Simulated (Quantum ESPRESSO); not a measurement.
## CeAg: energy against a fixed spin moment

Wanted: E(M) for CeAg from a parallel start.

Calculated with Quantum ESPRESSO 7.5; PBE; plane waves with SSSP 1.3 efficiency PBE potentials, no spin-orbit coupling.

### Step 1. Starting point

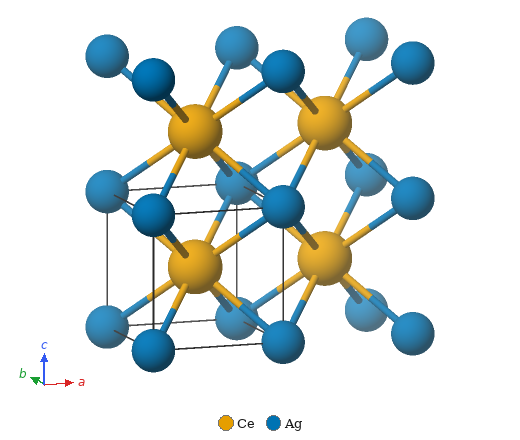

The starting structure, seen slightly off an axis (cerium orange, silver blue). 2×1×2 cells are drawn. Some periodic images of atoms are drawn too.

The cell comes from the Crystallography Open Database.

### Step 2. No moment imposed

Contents of pw.in:

```
&CONTROL
  calculation = 'scf'
  prefix = 'pwscf'
  outdir = './tmp'
  pseudo_dir = './pseudo'
  disk_io = 'nowf'
/
&SYSTEM
  ibrav = 0
  nat = 2
  ntyp = 2
  ecutwfc = 60
  ecutrho = 400
  nbnd = 23
  occupations = 'smearing'
  smearing = 'fd'
  degauss = 0.00734986
  nspin = 2
  starting_magnetization(1) = 0.0833
  starting_magnetization(2) = 0
/
&ELECTRONS
  conv_thr = 4d-09
  electron_maxstep = 150
  mixing_beta = 0.3
/
ATOMIC_SPECIES
Ce    140.1160 Ce.paw.z_12.atompaw.wentzcovitch.v1.2.upf
Ag    107.8682 Ag_ONCV_PBE-1.0.oncvpsp.upf
CELL_PARAMETERS bohr
   7.1431647511    0.0000000000    0.0000000000
   0.0000000000    7.1431647511    0.0000000000
   0.0000000000    0.0000000000    7.1431647511
ATOMIC_POSITIONS crystal
Ce      0.5000000000    0.5000000000    0.5000000000
Ag      0.0000000000    0.0000000000    0.0000000000
K_POINTS automatic
8 8 8 0 0 0
```

The run is started by

```sh
OMP_NUM_THREADS=1 mpirun -n 2 pw.x -nk 2 -in pw.in > pw.out
```

The log of the run:

```text
Program PWSCF v.7.5 starts

     file Ce.paw.z_12.atompaw.wentzcovitch.v1.2.upf: wavefunction(s)  6S 0P 5D 0D 4F 0F renormalized
     Message from routine setup:
     using ibrav=0 with symmetry is DISCOURAGED, use correct ibrav instead

     K-points division:     npool     =       2
     Subspace diagonalization in iterative solution of the eigenvalue problem:

     G-vector sticks info
     --------------------
     sticks:   dense  smooth     PW     G-vecs:    dense   smooth      PW
     Sum        1617     973    293                49173    22983    3791

     Using Slab Decomposition

     bravais-lattice index     =            0
     lattice parameter (alat)  =       7.1432  a.u.
     unit-cell volume          =     364.4786 (a.u.)^3
     number of atoms/cell      =            2
     number of atomic types    =            2
     number of electrons       =        31.00
     number of Kohn-Sham states=           23
     kinetic-energy cutoff     =      60.0000  Ry
     charge density cutoff     =     400.0000  Ry
     scf convergence threshold =      4.0E-09
     mixing beta               =       0.3000
     number of iterations used =            8  plain     mixing
     Exchange-correlation= PBE
                           (   1   4   3   4   0   0   0)

     celldm(1)=   7.143165  celldm(2)=   0.000000  celldm(3)=   0.000000
     celldm(4)=   0.000000  celldm(5)=   0.000000  celldm(6)=   0.000000

     crystal axes: (cart. coord. in units of alat)
               a(1) = (   1.000000   0.000000   0.000000 )
               a(2) = (   0.000000   1.000000   0.000000 )
               a(3) = (   0.000000   0.000000   1.000000 )

     reciprocal axes: (cart. coord. in units 2 pi/alat)
               b(1) = (  1.000000  0.000000  0.000000 )
               b(2) = (  0.000000  1.000000  0.000000 )
               b(3) = (  0.000000  0.000000  1.000000 )

     PseudoPot. # 1 for Ce read from file:
     Ce.paw.z_12.atompaw.wentzcovitch.v1.2.upf
     Pseudo is Projector augmented-wave + core cor, Zval = 12.0
     Generated using ATOMPAW code
     Shape of augmentation charge: BESSEL
     Using radial grid of 1102 points,  8 beta functions with:
                l(1) =   0
                l(2) =   0
                l(3) =   1
                l(4) =   1
                l(5) =   2
                l(6) =   2
                l(7) =   3
                l(8) =   3
     Q(r) pseudized with 0 coefficients

     PseudoPot. # 2 for Ag read from file:
     Ag_ONCV_PBE-1.0.oncvpsp.upf
     Pseudo is Norm-conserving, Zval = 19.0
     Generated using ONCVPSP code by D. R. Hamann
     Using radial grid of 1398 points,  6 beta functions with:
                l(1) =   0
                l(2) =   0
                l(3) =   1
                l(4) =   1
                l(5) =   2
                l(6) =   2

     atomic species   valence    mass     pseudopotential
     Ce               12.00   140.11600     Ce( 1.00)
     Ag               19.00   107.86820     Ag( 1.00)

     Starting magnetic structure
     atomic species   magnetization
     Ce              0.083
     Ag              0.000

     48 Sym. Ops., with inversion, found

   Cartesian axes

     site n.     atom                  positions (alat units)
         1        Ce     tau(   1) = (   0.5000000   0.5000000   0.5000000  )
         2        Ag     tau(   2) = (   0.0000000   0.0000000   0.0000000  )

     number of k points=    35  Fermi-Dirac smearing, width (Ry)=  0.0073
                       cart. coord. in units 2pi/alat
        k(    1) = (   0.0000000   0.0000000   0.0000000), wk =   0.0019531
        k(    2) = (   0.0000000   0.0000000   0.1250000), wk =   0.0117188
        k(    3) = (   0.0000000   0.0000000   0.2500000), wk =   0.0117188
        k(    4) = (   0.0000000   0.0000000   0.3750000), wk =   0.0117188
        k(    5) = (   0.0000000   0.0000000  -0.5000000), wk =   0.0058594
        [... 30 further k-points ...]

     Dense  grid:    49173 G-vectors     FFT dimensions: (  45,  45,  45)

     Smooth grid:    22983 G-vectors     FFT dimensions: (  36,  36,  36)

     Generating pointlists ...
     new r_m :   0.3572 (alat units)  2.5518 (a.u.) for type    1
     new r_m :   0.3572 (alat units)  2.5518 (a.u.) for type    2

     Initial potential from superposition of free atoms

     starting charge      30.9927, renormalised to      31.0000
     Starting wfcs are   42 randomized atomic wfcs
     Checking if some PAW data can be deallocated...

     Self-consistent Calculation

     iteration #  1     ecut=    60.00 Ry     beta= 0.30
     Davidson diagonalization with overlap
     ethr =  1.00E-02,  avg # of iterations =  1.9

     Threshold (ethr) on eigenvalues was too large:
     Diagonalizing with lowered threshold

     Davidson diagonalization with overlap
     ethr =  5.20E-04,  avg # of iterations =  3.8

     total energy              =    -769.35421732 Ry
     estimated scf accuracy    <       0.11282266 Ry

     total magnetization       =     1.45 Bohr mag/cell
     absolute magnetization    =     1.45 Bohr mag/cell

     iteration #  2     ecut=    60.00 Ry     beta= 0.30
     Davidson diagonalization with overlap
     ethr =  3.64E-04,  avg # of iterations =  5.6

     total energy              =    -769.36535829 Ry
     estimated scf accuracy    <       0.47145556 Ry

     total magnetization       =     0.49 Bohr mag/cell
     absolute magnetization    =     0.50 Bohr mag/cell

     iteration #  3     ecut=    60.00 Ry     beta= 0.30
     Davidson diagonalization with overlap
     ethr =  3.64E-04,  avg # of iterations =  2.5

     total energy              =    -769.38585268 Ry
     estimated scf accuracy    <       0.01200556 Ry

     total magnetization       =     1.13 Bohr mag/cell
     absolute magnetization    =     1.14 Bohr mag/cell

     [... further iterations left out ...]

     iteration # 15     ecut=    60.00 Ry     beta= 0.30
     Davidson diagonalization with overlap
     ethr =  2.85E-10,  avg # of iterations =  2.7

     negative rho (up, down):  0.000E+00 1.350E-03

     total energy              =    -769.38683526 Ry
     estimated scf accuracy    <       0.00000009 Ry

     total magnetization       =     1.19 Bohr mag/cell
     absolute magnetization    =     1.19 Bohr mag/cell

     iteration # 16     ecut=    60.00 Ry     beta= 0.30
     Davidson diagonalization with overlap
     ethr =  2.85E-10,  avg # of iterations =  4.1

     negative rho (up, down):  0.000E+00 1.339E-03

     total energy              =    -769.38683559 Ry
     estimated scf accuracy    <       0.00000010 Ry

     total magnetization       =     1.19 Bohr mag/cell
     absolute magnetization    =     1.19 Bohr mag/cell

     iteration # 17     ecut=    60.00 Ry     beta= 0.30
     Davidson diagonalization with overlap
     ethr =  2.85E-10,  avg # of iterations =  3.0

     negative rho (up, down):  0.000E+00 1.343E-03

     total energy              =    -769.38683565 Ry
     estimated scf accuracy    <       0.00000003 Ry

     total magnetization       =     1.19 Bohr mag/cell
     absolute magnetization    =     1.19 Bohr mag/cell

     iteration # 18     ecut=    60.00 Ry     beta= 0.30
     Davidson diagonalization with overlap
     ethr =  1.12E-10,  avg # of iterations =  1.5

     negative rho (up, down):  0.000E+00 1.342E-03

     Magnetic moment per site  (integrated on atomic sphere of radius R)
     atom   1 (R=0.357)  charge=  9.6333  magn=  1.0077
     atom   2 (R=0.357)  charge= 18.4460  magn=  0.0214

     End of self-consistent calculation

     [... lines left out ...]
     the Fermi energy is    13.4169 ev

!    total energy              =    -769.38683566 Ry
     estimated scf accuracy    <          1.0E-09 Ry
     smearing contrib. (-TS)   =      -0.01968764 Ry
     internal energy E=F+TS    =    -769.36714802 Ry

     The total energy is F=E-TS. E is the sum of the following terms:
     one-electron contribution =    -171.83663637 Ry
     hartree contribution      =      99.93692931 Ry
     xc contribution           =     -40.78376891 Ry
     ewald contribution        =    -251.78168111 Ry
     one-center paw contrib.   =    -404.90199094 Ry

     total magnetization       =     1.19 Bohr mag/cell
     absolute magnetization    =     1.19 Bohr mag/cell

     convergence has been achieved in  18 iterations

=------------------------------------------------------------------------------=
   JOB DONE.
=------------------------------------------------------------------------------=
```

Run time: 1.8 min. Hardware: 2 MPI ranks of Arm Neoverse V1, shared host; peak memory 0.65 GiB; 3.5 min of CPU time.

Spin moment in the atom's sphere by atom:

```csv
atom,spin moment in the atom's sphere (μB)
Ce1,1.01
Ag2,0.02
```

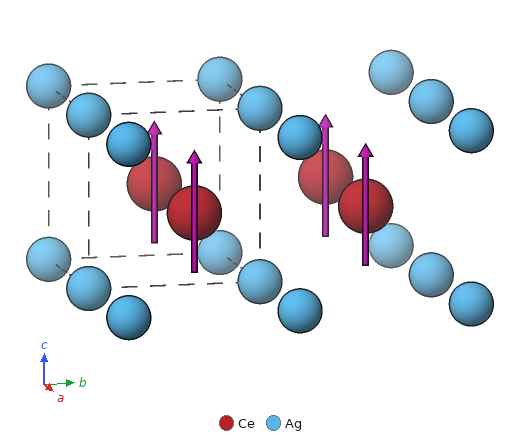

Spin moment in the atom's sphere as arrows, the longest 1.01 μB. Up and down stand for the sign. Arrows give size and sign along the axis of quantisation, drawn up and down the page. 2×2×1 cells are drawn. Some periodic images of atoms are drawn too.

Read from the output:

| Property | Result |
| --- | --- |
| smearing term TS | 0.2679 eV |
| magnetization | 1.19 μB |
| absolute magnetization | 1.194 μB |
| final state | ferromagnetic |

### Step 3. Moment fixed at 0 μB

The two spin channels are filled to separate Fermi energies, so that the total moment meets the target. Half of the up one less the down one is the slope dE/dM.

pw.in: that of step 2 with these lines changed.

```diff
@@ -18,4 +18,5 @@
   nspin = 2
-  starting_magnetization(1) = 0.0833
+  starting_magnetization(1) = 0.0042
   starting_magnetization(2) = 0
+  tot_magnetization = 0
 /
```

The log of the run:

```text
     [... lines left out ...]
Program PWSCF v.7.5 starts
     [... lines left out ...]
     number of atoms/cell      =            2
     [... lines left out ...]
     number of electrons       =        31.00 (up:  15.50, down:  15.50)
     number of Kohn-Sham states=           23
     kinetic-energy cutoff     =      60.0000  Ry
     charge density cutoff     =     400.0000  Ry
     scf convergence threshold =      4.0E-09
     [... lines left out ...]
     48 Sym. Ops., with inversion, found
     [... lines left out ...]
     number of k points=    35  Fermi-Dirac smearing, width (Ry)=  0.0073
     [... lines left out ...]
     iteration # 19     ecut=    60.00 Ry     beta= 0.30
     [... lines left out ...]
     Magnetic moment per site  (integrated on atomic sphere of radius R)
     atom   1 (R=0.357)  charge=  9.6216  magn=  0.0002
     atom   2 (R=0.357)  charge= 18.4483  magn= -0.0000
     [... lines left out ...]
     the spin up/dw Fermi energies are    13.4477   13.4477 ev
!    total energy              =    -769.38300634 Ry
     estimated scf accuracy    <          3.7E-09 Ry
     smearing contrib. (-TS)   =      -0.02163034 Ry
     [... lines left out ...]
     total magnetization       =    -0.00 Bohr mag/cell
     absolute magnetization    =     0.00 Bohr mag/cell
     convergence has been achieved in  19 iterations
```

The job ended after 1.9 min (2 MPI ranks; peak memory 0.65 GiB; 3.8 min of CPU time).

Read from the output:

```
magnetization                                 : 0 μB
absolute magnetization                        : 0 μB
half the difference of the two Fermi energies : 0 meV
largest moment                                : 0 μB
```

### Step 4. Moment fixed at 0.224 μB

pw.in: that of step 3 with these lines changed.

```diff
@@ -13,3 +13,3 @@
   ecutrho = 400
-  nbnd = 23
+  nbnd = 24
   occupations = 'smearing'
@@ -18,5 +18,5 @@
   nspin = 2
-  starting_magnetization(1) = 0.0042
+  starting_magnetization(1) = 0.0187
   starting_magnetization(2) = 0
-  tot_magnetization = 0
+  tot_magnetization = 0.224
 /
```

The log of the run:

```text
     [... lines left out ...]
Program PWSCF v.7.5 starts
     [... lines left out ...]
     number of atoms/cell      =            2
     [... lines left out ...]
     number of electrons       =        31.00 (up:  15.61, down:  15.39)
     number of Kohn-Sham states=           24
     kinetic-energy cutoff     =      60.0000  Ry
     charge density cutoff     =     400.0000  Ry
     scf convergence threshold =      4.0E-09
     [... lines left out ...]
     48 Sym. Ops., with inversion, found
     [... lines left out ...]
     number of k points=    35  Fermi-Dirac smearing, width (Ry)=  0.0073
     [... lines left out ...]
     iteration # 18     ecut=    60.00 Ry     beta= 0.30
     [... lines left out ...]
     Magnetic moment per site  (integrated on atomic sphere of radius R)
     atom   1 (R=0.357)  charge=  9.6220  magn=  0.2665
     atom   2 (R=0.357)  charge= 18.4482  magn= -0.0128
     [... lines left out ...]
     the spin up/dw Fermi energies are    13.4089   13.4856 ev
!    total energy              =    -769.38333584 Ry
     estimated scf accuracy    <          1.1E-09 Ry
     smearing contrib. (-TS)   =      -0.02139724 Ry
     [... lines left out ...]
     total magnetization       =     0.22 Bohr mag/cell
     absolute magnetization    =     0.32 Bohr mag/cell
     convergence has been achieved in  18 iterations
```

The job ended after 1.8 min (2 MPI ranks; peak memory 0.65 GiB; 3.5 min of CPU time).

Spin moment in the atom's sphere by atom:

| atom | spin moment in the atom's sphere (μB) |
| --- | --- |
| Ce1 | 0.267 |
| Ag2 | -0.013 |

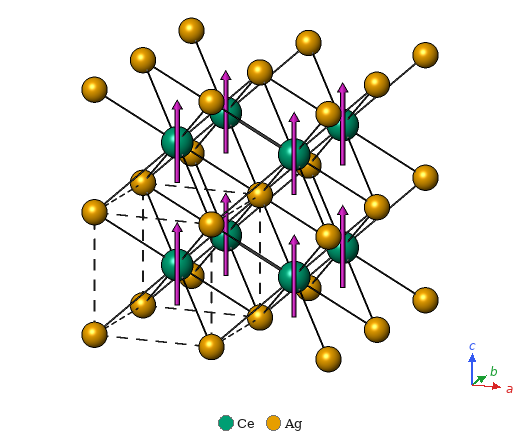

Spin moment in the atom's sphere as arrows, the longest 0.267 μB. Up and down stand for the sign. Arrows give size and sign along the axis of quantisation, drawn up and down the page. 2×2×2 cells are drawn. Some periodic images of atoms are drawn too.

This step gave:

```yaml
magnetization: 0.224 μB
absolute_magnetization: 0.317 μB
half_the_difference_of_the_two_fermi_energies: -38.4 meV
```

### Step 5. Moment fixed at 0.448 μB

pw.in: that of step 4 with these lines changed.

```diff
@@ -18,5 +18,5 @@
   nspin = 2
-  starting_magnetization(1) = 0.0187
+  starting_magnetization(1) = 0.0373
   starting_magnetization(2) = 0
-  tot_magnetization = 0.224
+  tot_magnetization = 0.448
 /
```

The log of the run:

```text
     [... lines left out ...]
Program PWSCF v.7.5 starts
     [... lines left out ...]
     number of atoms/cell      =            2
     [... lines left out ...]
     number of electrons       =        31.00 (up:  15.72, down:  15.28)
     number of Kohn-Sham states=           24
     kinetic-energy cutoff     =      60.0000  Ry
     charge density cutoff     =     400.0000  Ry
     scf convergence threshold =      4.0E-09
     [... lines left out ...]
     48 Sym. Ops., with inversion, found
     [... lines left out ...]
     number of k points=    35  Fermi-Dirac smearing, width (Ry)=  0.0073
     [... lines left out ...]
     iteration # 19     ecut=    60.00 Ry     beta= 0.30
     [... lines left out ...]
     Magnetic moment per site  (integrated on atomic sphere of radius R)
     atom   1 (R=0.357)  charge=  9.6230  magn=  0.4957
     atom   2 (R=0.357)  charge= 18.4483  magn= -0.0180
     [... lines left out ...]
     the spin up/dw Fermi energies are    13.3877   13.5103 ev
!    total energy              =    -769.38418243 Ry
     estimated scf accuracy    <          1.7E-09 Ry
     smearing contrib. (-TS)   =      -0.02091284 Ry
     [... lines left out ...]
     total magnetization       =     0.45 Bohr mag/cell
     absolute magnetization    =     0.55 Bohr mag/cell
     convergence has been achieved in  19 iterations
```

Elapsed: 1.8 min, on 2 MPI ranks; peak memory 0.65 GiB.

This step gave:

| Property | Result |
| --- | --- |
| magnetization | 0.448 μB |
| absolute magnetization | 0.546 μB |
| half the difference of the two Fermi energies | -61.3 meV |
| largest moment | 0.4957 μB |

### Step 6. An input with a fault

One input was spoiled on purpose, to see how the program answers.

Contents of pw.in:

```
&CONTROL
  calculation = 'scf'
  prefix = 'pwscf'
  outdir = './tmp'
  pseudo_dir = './pseudo'
  disk_io = 'nowf'
/
&SYSTEM
  ibrav = 0
  nat = 2
  ntyp = 2
  encut = 500
  ecutwfc = 60
  ecutrho = 400
  nbnd = 23
  occupations = 'smearing'
  smearing = 'fd'
  degauss = 0.00734986
  nspin = 2
  starting_magnetization(1) = 0.0833
  starting_magnetization(2) = 0
/
&ELECTRONS
  conv_thr = 4d-09
  electron_maxstep = 60
  mixing_beta = 0.3
/
ATOMIC_SPECIES
Ce    140.1160 Ce.paw.z_12.atompaw.wentzcovitch.v1.2.upf
Ag    107.8682 Ag_ONCV_PBE-1.0.oncvpsp.upf
CELL_PARAMETERS angstrom
   3.7800000000    0.0000000000    0.0000000000
   0.0000000000    3.7800000000    0.0000000000
   0.0000000000    0.0000000000    3.7800000000
ATOMIC_POSITIONS crystal
Ce      0.5000000000    0.5000000000    0.5000000000
Ag      0.0000000000    0.0000000000    0.0000000000
K_POINTS automatic
8 8 8 0 0 0
```

The log of the run:

```text
     [... lines left out ...]
Program PWSCF v.7.5 starts
     Error in routine  read_namelists (1):
      bad line in namelist &system: "  encut = 500" (error could be in the previous line)
 %%%%%%%%%%%%%%%%%%%%%%%%%%%%%%%%%%%%%%%%%%%%%%%%%%%%%%%%%%%%%%%%%%%%%%%%%%%%%%
     stopping ...
```

The job ended after 0.5 s (2 MPI ranks; peak memory 0.05 GiB).

The input was rejected at the start.

The program's message: “read_namelists (1): bad line in namelist &system: " encut = 500" (error could be in the previous line)”

The fault put into the input: a keyword of another program.

### Step 7. E(M)

The runs not shown differ in the target, the start and the number of states alone. The point at 1.19 μB is the free run, entered with slope zero.

Energy over the lowest against total spin moment:

```csv
total spin moment (μB a cell),energy over the lowest (meV a cell)
0.000,52.1
0.224,47.6
0.448,36.1
0.671,21.7
0.895,8.28
1.119,0.525
1.190,0
1.343,2.56
1.566,15.4
1.790,39.3
```

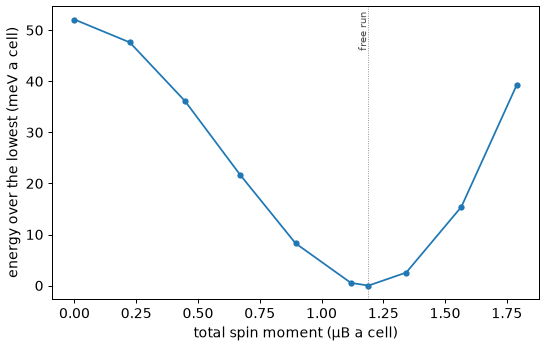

Energy over the lowest against total spin moment.

dE/dM against total spin moment:

```csv
total spin moment (μB a cell),dE/dM (meV/μB)
0.000,0.0353
0.224,-38.4
0.448,-61.3
0.671,-65.2
0.895,-50.9
1.119,-14.7
1.190,0
1.343,33.4
1.566,81.9
1.790,131
```

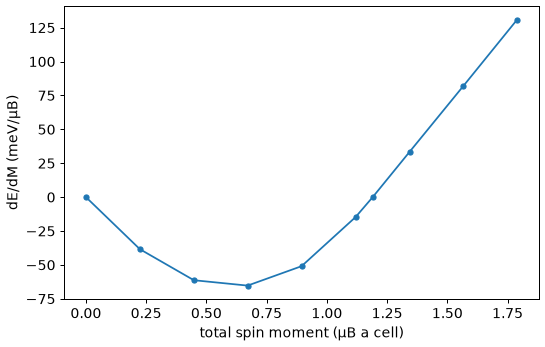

dE/dM against total spin moment.

The largest site moment by total spin moment:

```csv
total spin moment (μB a cell),largest site moment (μB)
0.000,2.1e-4
0.224,0.266
0.448,0.496
0.671,0.681
0.895,0.837
1.119,0.970
1.190,1.01
1.343,1.08
1.566,1.19
1.790,1.28
```

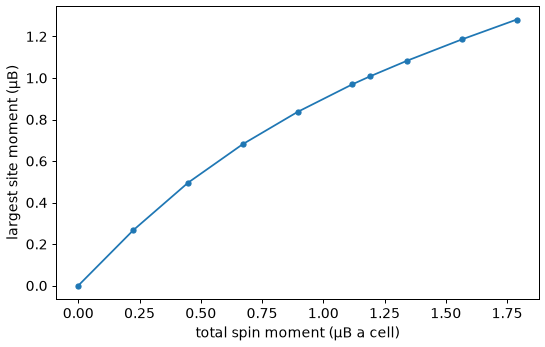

Largest site moment, plotted against total spin moment.

### Step 8. Outcome

* moment of the free run: 1.19 μB a cell
* energy at zero total moment: 52.1 meV a cell over the lowest
* ΔE/ΔM² from the lowest point to 1.34 and to 0.90 μB: 109 and 95 meV/μB²

**Reading.** At zero total moment the site moments vanish, so the 52 meV a cell is the energy of forming them. The points show one minimum alone. The cell holds one seeded atom, so opposed orders, which may lie lower, cannot form in it. Open 4f shells have many stationary orbital fillings, so the state need not be the lowest, and spin-only moments miss the orbital part. Without a U the 4f states are treated as itinerant, which they seldom are. Energies are free energies at an electronic temperature of 1160 K, which lowers moments and differences where the moments are itinerant.

[Logs and program files are shortened in this print: banners, set-up blocks, solver, clock and traceback lines can be left out without a mark of their own.]

[Logs are printed without paths, hosts, clocks, repeated set-up lines and the standing remarks that a program may print on its own settings, such as how far it seeks lower states.]

[Hosts, paths, dates, database ids (printed as entryN), source tags and the programs' standing remarks are cut or masked in the printed files.]

[Where a cell is said to come from a database of computed structures, the database is the Materials Project.]
